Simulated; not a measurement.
# Magnetic state of CrCuO2 from several starts

Aim: find out whether CrCuO2 carries moments, and which collinear order costs least.

Method: LDA with U = 4.55 eV on Cr d and U = 7.8 eV on Cu d; plane-wave spin-polarised DFT, collinear, default PAW files, self-consistent single point.

### Step 1. The structure

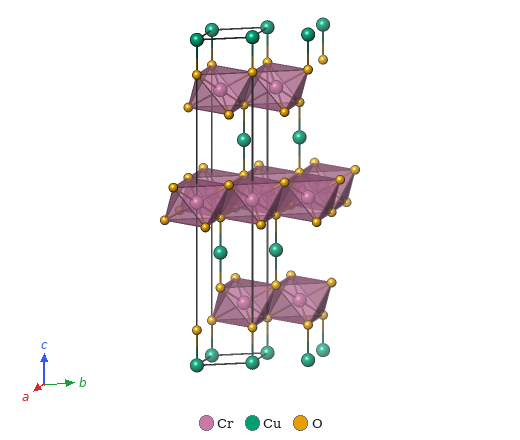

Start, viewed slightly off an axis; chromium pink, copper teal, oxygen orange. 1×2×1 cells are drawn. This picture shows the conventional cell, with its axes. Some periodic images of atoms are drawn too.

### Step 2. Order 1, typed as ferro ++

A self-consistent run from these starting moments shows which magnetic state they lead to.

All moments start parallel, the simplest order.

Input file input.yaml:

```yaml
crystal:
  lattice:
    - [1.4867, 0.8583466452, 5.7]
    - [-1.4867, 0.8583466452, 5.7]
    - [0.0, -1.7166932904, 5.7]
  atoms:
    - { symbol: Cr, position: [0.5, 0.5, 0.5], spin: 3.0 }
    - { symbol: Cu, position: [0.0, 0.0, 0.0], spin: 1.0 }
    - { symbol: O, position: [0.10792, 0.10792, 0.10792] }
    - { symbol: O, position: [0.89208, 0.89208, 0.89208] }
magnetization:
  spin_polarized: true
kpoints:
  mp_grid: { grid: [10, 10, 10] }
hamiltonian:
  xc: lda
  hubbard:
    sites:
      - { species: Cr, l: d, u_eff: 4.55 }
      - { species: Cu, l: d, u_eff: 7.8 }
scf:
  occupations: { method: fermi_dirac, width: 0.1 }
checkpoint:
  write: ground.run
  compress: false
  write_wavefunctions: false
  write_every: 100000
```

Command:

```sh
> dft run input.yaml --threads 2 --pin off --max-ram 5120MiB --backend cpu --events-out ev --progress --plain --runs-dir out
```

Numbers of over 12 decimals in the logs are rounded to 6 here.

The program printed:

```text
basis.fft_grid_basis auto: the FFT boxes are laid along the combinations [[1, 0, -1], [0, 1, -1], [0, 0, 1]] of the cell's own vectors, 2.973, 2.973 and 5.953 Å long. The dense box has 20×20×40 points. Along the cell's own vectors, as sized, it would have 40×40×40, 4.00 times as many. Of the 12 symmetry operations that the crystal satisfies within crystal.symmetry.tolerance (time reversal apart; of a slab, those that [...]
Cr: projections on atomic orbitals take those of the free atom [Ne] 3s2 3p6 3d5 4s1, of charge +0.00 (hamiltonian.pseudopotentials.projection_atoms); the dataset's partial waves leave at most 7.0e-7 of an orbital's norm unspanned inside its sphere
Cu: projections on atomic orbitals take those of the free atom [Ne] 3s2 3p6 3d10 4s1, of charge +0.00 (hamiltonian.pseudopotentials.projection_atoms); the dataset's partial waves leave at most 2.0e-6 of an orbital's norm unspanned inside its sphere
O: projections on atomic orbitals take those of the free atom [He] 2s2 2p4, of charge +0.00 (hamiltonian.pseudopotentials.projection_atoms); the dataset's partial waves leave at most 1.9e-8 of an orbital's norm unspanned inside its sphere
Engine: dft, aarch64-unknown-linux-gnu
Pseudopotentials: kind: paw
Pseudopotential: Cr, paw, valence charge 14, recommended cutoff 420 eV (normal), Cr.paw
Pseudopotential: Cu, paw, valence charge 19, recommended cutoff 420 eV (normal), Cu.paw
Pseudopotential: O, paw, valence charge 6, recommended cutoff 420 eV (normal), O.paw
Functional definition: SPW92
  exchange = slater_x
  correlation = pw_c
Crystal: 4 atoms, lattice volume = 43.643 Å³
Basis set: ecut = 420 eV, 817 PW (Γ), FFT grids on a1−a3, a2−a3, a3
Bands: 30, of which v1, the nominal top of the filled ones, is band 23 counted from 1 (22 counted from 0)
Symmetry: 12 space group operations
Space group: R-3m (ITA 166), of the structure as read, at distance tolerance 3.5e-5 Å
Magnetic group: BNS 166.97 (UNI 1327), of the structure as read, at distance tolerance 3.5e-5 Å
k-points: 116 of 1000
Non-local potential: Cr, projectors of the file, l = 0: 3, l = 1: 2, l = 2: 3, l = 3: 1
Non-local potential: Cu, projectors of the file, l = 0: 3, l = 1: 2, l = 2: 3, l = 3: 1
Non-local potential: O, projectors of the file, l = 0: 2, l = 1: 2, l = 2: 1
PAW form: soft (Blöchl's): semilocal exchange-correlation on the pseudo side does not see the compensation charge
PAW frozen core: Cr, regenerated for the run's functional, and the local potential with it (the file was generated under x = pbe(κ = 0.804, μ = 0.219515), c = pbe(β = 0.066725))
PAW frozen core: Cu, regenerated for the run's functional, and the local potential with it (the file was generated under x = pbe(κ = 0.804, μ = 0.219515), c = pbe(β = 0.066725))
PAW frozen core: O, regenerated for the run's functional, and the local potential with it (the file was generated under x = pbe(κ = 0.804, μ = 0.219515), c = pbe(β = 0.066725))
PAW one-centre angular grid: Cr, 590 points (default); XC on 64 Gauss nodes
PAW one-centre angular grid: Cu, 590 points (default); XC on 64 Gauss nodes
PAW one-centre angular grid: O, 110 points (default); XC on 64 Gauss nodes
Initial density: superposition of atomic densities (chi_scale 0.1, normalization cell, long waves kept (reshape's long-wave potential 0.32 eV rms))
Starting moments: Σ|m| = 4 μB on 2 of 4 sites
Initial wavefunctions: pseudopotential atomic-orbital guess
Functional: x = slater, c = lda
SCF iter   1: F=—  HF=-10984.614720 eV  |F-HF|=—  |Δ(HF+E_count)|=         —  Δρ=9.36e-2 (↑6.80e-2 ↓9.36e-2)  dr2=1.91e0  dr2_m=2.22e0  M=3.000 μB ∫|m|=3.468 μB  β_m=0.30  ethr=3.10e-3  ⟨swp⟩=4.6  Hψ=23174  notcnv=0
preconditioner: auto → Kerker (q_TF=auto, 2.742 Å⁻¹)  [metal: Δε(μ)=0.105 eV  Ē_g=12.819 eV  σ=0.100 eV  W_gap=0.25  n_scr=16 (ndim 8)  ℏωp=30.3 eV  f_vac=0.000  D(μ)=0.17/eV (n_scr^D=0)]
spin=Collinear: Kerker preconditioning applied to the charge; magnetization (m = ρ↑ − ρ↓) channel mixes plain (no charge-response kernel on spin).
SCF iter   2: F=—  HF=-10985.303731 eV  |F-HF|=—  |Δ(HF+E_count)|=   6.89e-1  Δρ=5.77e-2 (↑5.76e-2 ↓5.77e-2)  dr2=8.35e-1  dr2_m=1.15e0  M=3.000 μB ∫|m|=3.430 μB  β_m=0.30  ethr=3.10e-3  ⟨swp⟩=2.1  Hψ=11371  notcnv=0  defer=217
preconditioner: auto → none  [insulator: Δε(μ)=0.911 eV  Ē_g=12.668 eV  σ=0.100 eV  W_gap=0.96  n_scr=16 (ndim 8)  ℏωp=30.3 eV  f_vac=0.000  D(μ)=0.01/eV (n_scr^D=0)  ε∞_Penn≈6.7]
SCF iter   3: F=—  HF=-10985.654992 eV  |F-HF|=—  |Δ(HF+E_count)|=   3.51e-1  Δρ=4.26e-2 (↑4.26e-2 ↓3.81e-2)  dr2=9.92e-2  dr2_m=6.05e-1  M=3.000 μB ∫|m|=3.458 μB  β_m=0.30  ethr=1.86e-3  ⟨swp⟩=2.4  Hψ=10463  notcnv=0  defer=218
SCF iter   4: F=—  HF=-10985.875525 eV  |F-HF|=—  |Δ(HF+E_count)|=   2.21e-1  Δρ=3.06e-2 (↑3.06e-2 ↓2.70e-2)  dr2=5.47e-2  dr2_m=3.16e-1  M=3.000 μB ∫|m|=3.387 μB  β_m=0.30  ethr=2.20e-4  ⟨swp⟩=2.9  Hψ=14720  notcnv=0  defer=245
SCF iter   5: F=—  HF=-10986.007801 eV  |F-HF|=—  |Δ(HF+E_count)|=   1.32e-1  Δρ=2.24e-2 (↑2.24e-2 ↓1.87e-2)  dr2=5.51e-3  dr2_m=1.67e-1  M=3.000 μB ∫|m|=3.363 μB  β_m=0.30  ethr=1.21e-4  ⟨swp⟩=2.0  Hψ=10610  notcnv=0  defer=245
SCF iter   6: F=—  HF=-10986.081549 eV  |F-HF|=—  |Δ(HF+E_count)|=   7.37e-2  Δρ=1.64e-2 (↑1.64e-2 ↓1.36e-2)  dr2=2.88e-3  dr2_m=8.96e-2  M=3.000 μB ∫|m|=3.339 μB  β_m=0.30  ethr=1.22e-5  ⟨swp⟩=2.0  Hψ=10356  notcnv=0  defer=245
SCF iter   7: F=—  HF=-10986.119971 eV  |F-HF|=—  |Δ(HF+E_count)|=   3.84e-2  Δρ=1.12e-2 (↑1.12e-2 ↓1.08e-2)  dr2=1.38e-4  dr2_m=4.83e-2  M=3.000 μB ∫|m|=3.323 μB  β_m=0.30  ethr=6.39e-6  ⟨swp⟩=2.0  Hψ=11678  notcnv=0  defer=245
Mixer restart at iter 7: flushing history
spin-set hold released at iteration 7 (site moments contracting): the magnetisation degrees of freedom join the quasi-Newton model from the next iteration; the mixer history was flushed
SCF iter   8: F=—  HF=-10986.140485 eV  |F-HF|=—  |Δ(HF+E_count)|=   2.05e-2  Δρ=8.47e-3 (↑8.47e-3 ↓7.93e-3)  dr2=1.02e-3  dr2_m=2.67e-2  M=3.000 μB ∫|m|=3.306 μB  β_m=0.65  ethr=3.07e-7  ⟨swp⟩=2.0  Hψ=11724  notcnv=0  defer=245
SCF iter   9: F=—  HF=-10986.178603 eV  |F-HF|=—  |Δ(HF+E_count)|=   3.81e-2  Δρ=6.05e-3 (↑6.05e-3 ↓5.58e-3)  dr2=5.95e-2  dr2_m=4.47e-4  M=3.000 μB ∫|m|=3.274 μB  β_m=0.45  ethr=3.07e-7  ⟨swp⟩=3.3  Hψ=17468  notcnv=0  defer=244
SCF iter  10: F=—  HF=-10986.166953 eV  |F-HF|=—  |Δ(HF+E_count)|=   1.17e-2  Δρ=1.68e-3 (↑1.68e-3 ↓9.51e-4)  dr2=3.95e-4  dr2_m=6.59e-4  M=3.000 μB ∫|m|=3.259 μB  β_m=0.73  ethr=3.07e-7  ⟨swp⟩=3.1  Hψ=17748  notcnv=0  defer=247
SCF iter  11: F=—  HF=-10986.167609 eV  |F-HF|=—  |Δ(HF+E_count)|=   6.56e-4  Δρ=1.20e-3 (↑1.20e-3 ↓9.08e-4)  dr2=9.44e-4  dr2_m=9.54e-5  M=3.000 μB ∫|m|=3.248 μB  β_m=0.59  ethr=3.07e-7  ⟨swp⟩=2.0  Hψ=11996  notcnv=0  defer=247
SCF iter  12: F=—  HF=-10986.167433 eV  |F-HF|=—  |Δ(HF+E_count)|=   1.76e-4  Δρ=4.88e-4 (↑4.72e-4 ↓4.88e-4)  dr2=1.81e-4  dr2_m=3.03e-5  M=3.000 μB ∫|m|=3.245 μB  β_m=0.50  ethr=3.07e-7  ⟨swp⟩=2.2  Hψ=12035  notcnv=0  defer=247
SCF iter  13: F=—  HF=-10986.167407 eV  |F-HF|=—  |Δ(HF+E_count)|=   2.62e-5  Δρ=1.51e-4 (↑1.51e-4 ↓1.19e-4)  dr2=1.03e-5  dr2_m=3.16e-6  M=3.000 μB ∫|m|=3.243 μB  β_m=0.51  ethr=3.07e-7  ⟨swp⟩=2.0  Hψ=9145  notcnv=0  defer=247
SCF iter  14: F=—  HF=-10986.167406 eV  |F-HF|=—  |Δ(HF+E_count)|=   1.18e-6  Δρ=4.25e-5 (↑3.47e-5 ↓4.25e-5)  dr2=5.05e-7  dr2_m=4.81e-7  M=3.000 μB ∫|m|=3.242 μB  β_m=0.61  ethr=2.29e-8  ⟨swp⟩=2.0  Hψ=10091  notcnv=0  defer=247
iter 15 did not close the SCF: its close was put off for a magnetic moment that had not settled (scf_convergence_deferred on its scf_iter line)
SCF iter  15: F=-10986.167406 eV  HF=-10986.167406 eV  |F-HF|=4.43e-9  |Δ(HF+E_count)|=   2.95e-7  Δρ=1.08e-5 (↑1.08e-5 ↓6.50e-6)  dr2=2.65e-8  dr2_m=2.58e-8  M=3.000 μB ∫|m|=3.241 μB  β_m=0.80  ethr=2.22e-10  ⟨swp⟩=1.2  Hψ=17798  notcnv=0
SCF iter  16: F=-10986.167406 eV  HF=-10986.167406 eV  |F-HF|=1.34e-9  |Δ(HF+E_count)|=   3.09e-8  Δρ=1.57e-6 (↑1.57e-6 ↓1.49e-6)  dr2=2.51e-9  dr2_m=5.38e-10  M=3.000 μB ∫|m|=3.241 μB  ethr=5.90e-11  ⟨swp⟩=1.0  Hψ=18237  notcnv=0
SCF 1 converged in 16 iterations: F = -10986.167406 eV  dr2 = 2.51e-9
  greatest PAW one-centre occupation: 1.000 electrons in one spin orbital (limit 2), on the Cr atom at site 0 (counted from 0), in its partial waves of l = 0
SCF converged after 16 iterations
Magnetization: 3.0000 μB (24.0000 up, 21.0000 down)
Absolute magnetization: 3.2416 μB (∫|ρ↑−ρ↓|, with the PAW one-centre terms)
Spin contamination: 0.0404 ħ² per cell (⟨S²⟩ above its minimum at these occupations)
Per-site moments (μB) at R_I (Å): [(2.501383, 0.820470), (-0.00257542, 0.761241), (-0.048808, 0.761241), (-0.048808, 0.761241)]
Free energy (F): -10986.167406 eV
Harris-Foulkes:  -10986.167406 eV  (|F-HF|=1.34e-9)
Internal energy: -10986.167405 eV  (E = F + TS)
E sigma→0 (E₀):  -10986.167405 eV
Entropy (-TS):   -0.000001 eV (-0.000 meV/atom)
Fermi energy:    11.296838 eV
--- Per-component energies (eV) ---
  E_band       = -709.246580
  E_kinetic    = 989.524292
  E_local      = -6925.696412  (includes V_loc(G=0)·N_el)
  E_nonlocal   = 591.520255
  E_hartree    = 2967.274904
  E_xc         = -368.933117
  E_vxc        = -474.937214  (∫ρ·V_xc dr)
  E_hubbard    = 3.126376  (on-site DFT+U / exact-exchange correction)
  E_vhub       = -41.818112  (the Hubbard potential's part of the band-sum identity)
  E_paw        = -3038.587405  (= ΣΔE_a)
  E_vpaw       = -782.395392  (= ΣTr[D̂ρ^β])
  E_aug_tail   = 0.005556  (compensation charges beyond the density's cutoff)
  E_ewald      = -5205.410481
  E_core_change = 1.008628  (= ΣΔE_core)
  E_smearing   = -0.000001  (= −TS)
  E_closure    = -0.000000  (closes the sum)
  Σ components = -10986.167406   (vs F -10986.167406, Δ=0.00e0)
Occupation matrices written to <dir>
```

It took 14 s on 2 threads of Arm Neoverse V1, shared host; peak memory 0.54 GiB; 28 s of CPU time.

Site moment by atom:

```tsv
atom	site moment (μB)
Cr1	2.50
Cu2	0.00
O3	-0.05
O4	-0.05
```

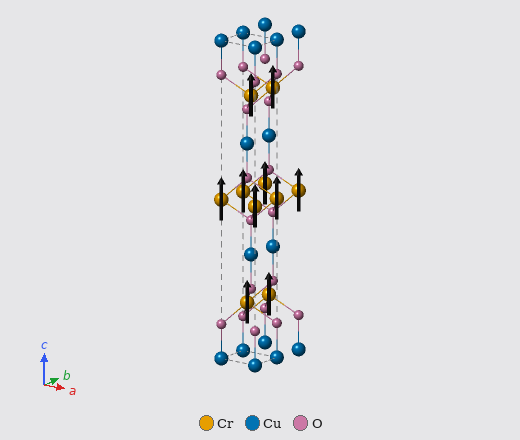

Site moment as arrows, the longest 2.50 μB. Up and down stand for the sign. Arrows give size and sign along the axis of quantisation, drawn up and down the page. 1×2×1 conventional cells are drawn. Some periodic images of atoms are drawn too.

The run ends ferromagnetic, with moments up to 2.50 μB; some typed moments fell under 0.15 μB.

### Step 3. Run 2 (antiferro q=(0,1/2,1/2) +−−+)

Wavevectors q are in fractions of the reciprocal vectors of the first cell as typed.

Now an order with opposed moments, at the same cutoff and smearing.

The shells start from the occupation matrices of the lowest run so far, in the hope that the orders share one orbital state.

This order needs a doubled cell of 8 atoms.

Input file input.yaml:

```yaml
crystal:
  lattice:
    - [1.4867, 0.8583466452, 5.7]
    - [-2.9734, 1.7166932904, 11.4]
    - [-1.4867, -0.8583466452, 11.4]
  atoms:
    - { symbol: Cr, position: [0.5, 0.0, 0.5], spin: 3.0 }
    - { symbol: Cr, position: [0.5, 0.5, 0.5], spin: -3.0 }
    - { symbol: Cu, position: [0.0, 0.0, 0.0], spin: -1.0 }
    - { symbol: Cu, position: [0.0, 0.5, 0.0], spin: 1.0 }
    - { symbol: O, position: [0.10792, 0.0, 0.10792] }
    - { symbol: O, position: [0.10792, 0.5, 0.10792] }
    - { symbol: O, position: [0.89208, 0.0, 0.89208] }
    - { symbol: O, position: [0.89208, 0.5, 0.89208] }
magnetization:
  spin_polarized: true
kpoints:
  mp_grid: { grid: [10, 5, 10] }
hamiltonian:
  xc: lda
  hubbard:
    occupation_matrices:
      a0_more:
        matrix:
          - [0.9892, 0.0, 0.0, 0.0, 0.0]
          - [0.0, 0.586, 0.0, 0.0, -0.309]
          - [0.0, 0.0, 0.586, -0.309, 0.0]
          - [0.0, 0.0, -0.309, 0.75, 0.0]
          - [0.0, -0.309, 0.0, 0.0, 0.75]
      a0_less:
        matrix:
          - [0.0662, 0.0, 0.0, 0.0, 0.0]
          - [0.0, 0.1662, 0.0, 0.0, 0.0711]
          - [0.0, 0.0, 0.1662, 0.0711, 0.0]
          - [0.0, 0.0, 0.0711, 0.1398, 0.0]
          - [0.0, 0.0711, 0.0, 0.0, 0.1398]
      a1_more:
        matrix:
          - [0.9133, 0.0, 0.0, 0.0, 0.0]
          - [0.0, 0.9967, 0.0, 0.0, 0.0]
          - [0.0, 0.0, 0.9967, 0.0, 0.0]
          - [0.0, 0.0, 0.0, 0.9965, 0.0]
          - [0.0, 0.0, 0.0, 0.0, 0.9965]
      a1_less:
        matrix:
          - [0.9126, 0.0, 0.0, 0.0, 0.0]
          - [0.0, 0.9946, 0.0, 0.0, 0.0003]
          - [0.0, 0.0, 0.9946, 0.0003, 0.0]
          - [0.0, 0.0, 0.0003, 0.9965, 0.0]
          - [0.0, 0.0003, 0.0, 0.0, 0.9965]
    sites:
      - { site: 0, l: d, u_eff: 4.55, starting_ns: [{ spin: up, occupation_matrix: a0_more }, { spin: down, occupation_matrix: a0_less }] }
      - { site: 1, l: d, u_eff: 4.55, starting_ns: [{ spin: up, occupation_matrix: a0_less }, { spin: down, occupation_matrix: a0_more }] }
      - { site: 2, l: d, u_eff: 7.8, starting_ns: [{ spin: up, occupation_matrix: a1_less }, { spin: down, occupation_matrix: a1_more }] }
      - { site: 3, l: d, u_eff: 7.8, starting_ns: [{ spin: up, occupation_matrix: a1_more }, { spin: down, occupation_matrix: a1_less }] }
scf:
  occupations: { method: fermi_dirac, width: 0.1 }
  lower_state_search: "off"
checkpoint:
  write: ground.run
  compress: false
  write_wavefunctions: false
  write_every: 100000
```

The program printed:

```text
[...]
Crystal: 8 atoms, lattice volume = 87.286 Å³
Basis set: ecut = 420 eV, 1667 PW (Γ), FFT grids on a1, a2−a3, −2a1+a3
Bands: 59, of which v1, the nominal top of the filled ones, is band 45 counted from 1 (44 counted from 0)
Symmetry: 4 space group operations
[...]
k-points: 156 of 500
[...]
Starting moments: Σ|m| = 8 μB on 4 of 8 sites
Starting magnetic order: antiferromagnet; a translation exchanges its spin sublattices: spin-degenerate at every k-point
[...]
SCF iter   1: F=—  HF=-21972.088463 eV  |F-HF|=—  |Δ(HF+E_count)|=         —  Δρ=8.59e-2 (↑8.59e-2 ↓8.59e-2)  dr2=5.79e0  dr2_m=4.66e0  M=0.000 μB ∫|m|=6.258 μB  β_m=0.30  ethr=3.10e-3  ⟨swp⟩=5.0  Hψ=28264  notcnv=0  defer=249
[...]
spin=Collinear: Resta preconditioning applied to the charge; magnetization (m = ρ↑ − ρ↓) channel mixes plain (no charge-response kernel on spin).
SCF iter   2: F=—  HF=-21971.907517 eV  |F-HF|=—  |Δ(HF+E_count)|=   1.81e-1  Δρ=5.80e-2 (↑5.80e-2 ↓5.80e-2)  dr2=1.46e0  dr2_m=2.31e0  M=0.000 μB ∫|m|=6.359 μB  β_m=0.30  ethr=3.10e-3  ⟨swp⟩=2.0  Hψ=15450  notcnv=0  defer=600
[...]
SCF iter  15: F=-21972.308029 eV  HF=-21972.308029 eV  |F-HF|=1.18e-9  |Δ(HF+E_count)|=   4.82e-8  Δρ=3.55e-6 (↑3.55e-6 ↓3.55e-6)  dr2=2.22e-8  dr2_m=1.32e-9  M=0.000 μB ∫|m|=6.348 μB  ethr=1.11e-10  ⟨swp⟩=3.0  Hψ=18947  notcnv=0
SCF 1 converged in 15 iterations: F = -21972.308029 eV  dr2 = 2.22e-8
[...]
SCF converged after 15 iterations
Magnetization: 0.0000 μB (45.0000 up, 45.0000 down)
Absolute magnetization: 6.3654 μB (∫|ρ↑−ρ↓|, with the PAW one-centre terms)
[...]
Per-site moments (μB) at R_I (Å): [(2.471474, 0.820470), (-2.471474, 0.820470), (0.00660797, 0.761241), (-0.00660797, 0.761241), (0.016345, 0.761241), (-0.016345, 0.761241), (0.016345, 0.761241), (-0.016345, 0.761241)]
Free energy (F): -21972.308029 eV
[...]
Internal energy: -21972.308028 eV  (E = F + TS)
E sigma→0 (E₀):  -21972.308029 eV
Entropy (-TS):   -0.000001 eV (-0.000 meV/atom)
Fermi energy:    11.337060 eV
[...]
--- Specified on-site occupations, and those of the state reported ---
  electrons in the specified blocks: 28.2678 specified, 28.2639 found
  site 1 (l=d) ↓: largest change of an orbital's occupation 0.0193; electrons 3.6612 specified, 3.6432 found; spectral distance 0.0141
  site 0 (l=d) ↑: largest change of an orbital's occupation 0.0193; electrons 3.6612 specified, 3.6432 found; spectral distance 0.0141
[...]
Occupation matrices written to <dir>
```

Run time: 39 s. Hardware: 2 threads; peak memory 1.3 GiB; 75 s of CPU time.

Site moment by atom:

```tsv
atom	site moment (μB)
Cr1	2.47
Cr2	-2.47
Cu3	0.01
Cu4	-0.01
O5	0.02
O6	-0.02
O7	0.02
O8	-0.02
```

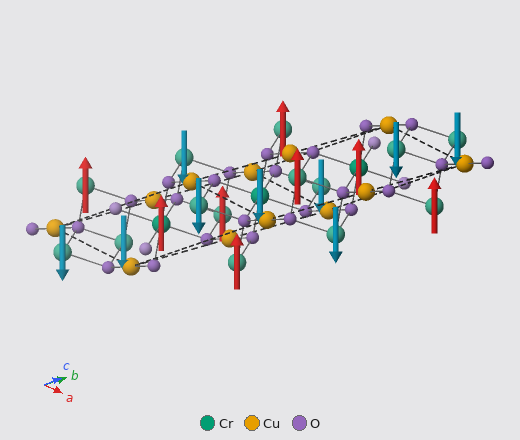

Site moment as arrows, the longest 2.47 μB. Up and down stand for the sign. Arrows give size and sign along the axis of quantisation, drawn up and down the page. The two directions have two colours. Some periodic images of atoms are drawn too.

The run ends antiferromagnetic, with moments up to 2.47 μB; some typed moments fell under 0.15 μB, 3.35 meV an atom above the first run in free energy.

(Part 1 of 2 ends here.)

[Logs and program files are shortened in this print: banners, set-up blocks, solver, clock and traceback lines can be left out without a mark of their own.]

[Logs are printed without paths, hosts, clocks, repeated set-up lines and the standing remarks that a program may print on its own settings, such as how far it seeks lower states.]

[Hosts, paths, dates, database ids (printed as entryN), source tags and the programs' standing remarks are cut or masked in the printed files.]

[Where a cell is said to come from a database of computed structures, the database is the Materials Project.]
